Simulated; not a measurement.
# Complex band structure of In₂S₃

In₂S₃ in the monoclinic space group Cc; a = 6.911 Å, b = 11.957 Å, c = 6.862 Å and β = 109.3°. The states were computed for this cell by PBE. Shown are waves along the normal of the (010) plane, without any component across it: on the right those that travel, on the left how fast the others decay. Energies count from the highest filled level.

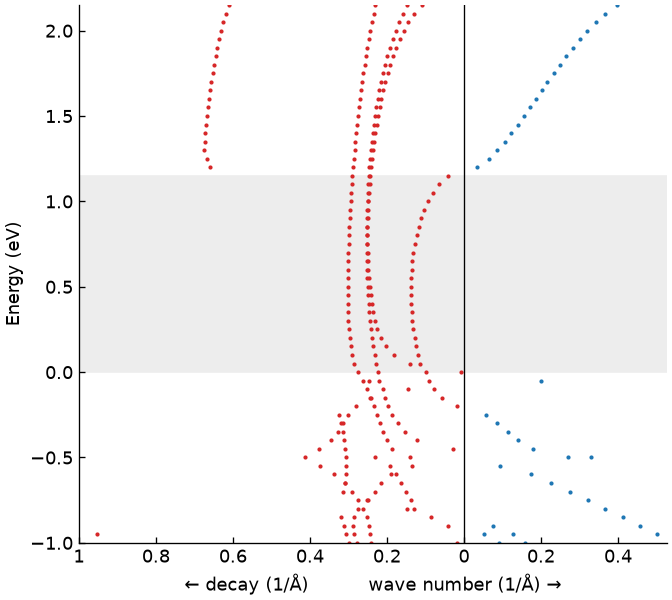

In the shaded range no wave travels along this direction; there every state dies off. The slowest one falls off by a factor e over 7.2 Å where it decays the fastest, 0.5 eV above the lower edge of that range. The chance to tunnel goes with the square of the amplitude: a layer 2.0 nm thick passes of the order of exp(−2 × 0.14 × 20) = 0.004 of the waves at that energy. PBE makes the gap too small as a rule, and with it the decay. The run says nothing on whether this crystal structure is the stable one.

Measured cost: 8.6 min on 2 threads of Arm Neoverse N1, shared host (SCF and transmission, PBE, In2S3, 10 atoms, k-mesh 4×4×4, cutoff 420 eV).
